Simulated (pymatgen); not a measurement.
# LiTi₂O₄ seen with X-rays and with neutrons

LiTi₂O₄ (space group C2/m, No. 12); a = 12.029 Å, b = 4.016 Å, c = 6.598 Å and β = 107.1° (computed by DFT). Both patterns were computed from this one structure by kinematic theory, for Co Kα radiation (1.7903 Å) and neutrons of 1.594 Å (nuclear scattering alone). The axis d doesn’t depend on the wavelength, so lines of the same planes stand at the same place.

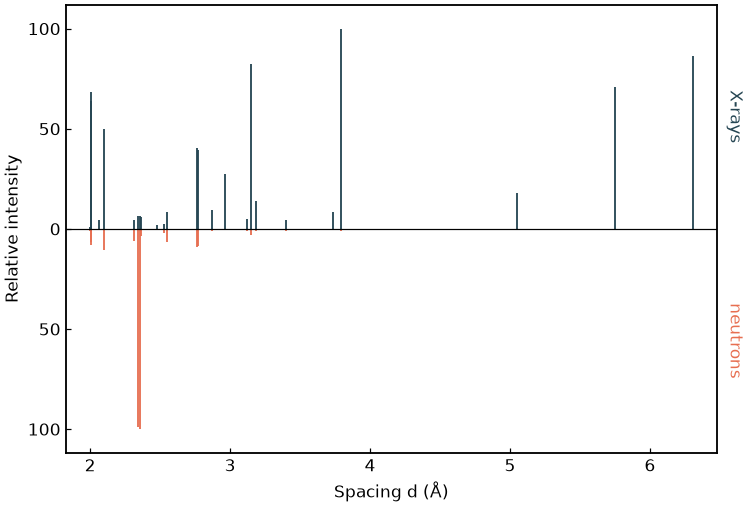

In the range that both cover, (110) (d = 3.792 Å) is the strongest line with X-rays and (311) (d = 2.360 Å) with neutrons. (311) goes from 7 % with X-rays to 100 % with neutrons. (110) goes from 100 % with X-rays to 1 % with neutrons. X-rays scatter from electrons, so Ti with 22 of them outweighs Li with 3, and the atoms' scattering falls off towards small d. Neutrons scatter from nuclei, without such a fall-off, and with scattering lengths that have nothing to do with the number of electrons: −3.4 fm for Ti, 5.8 fm for O and −1.9 fm for Li. The negative sign of Ti and Li means a phase opposite to that of the other nuclei. The X-ray pattern was computed with the atoms at rest, the neutron pattern with B factors of 0.5 to 0.9 Å². Both patterns are scaled to their strongest line in the range shown; lines under about 0.5 % are missing. Whether LiTi₂O₄ takes this structure at room conditions isn't tested here.

Wall times of the underlying runs (pymatgen, LiTi2O4), all on 1 thread of Arm Neoverse V2, shared host:

| run | wall time |
| --- | --- |
| X-ray powder pattern | 1.3 s |
| neutron powder pattern | 1.3 s |
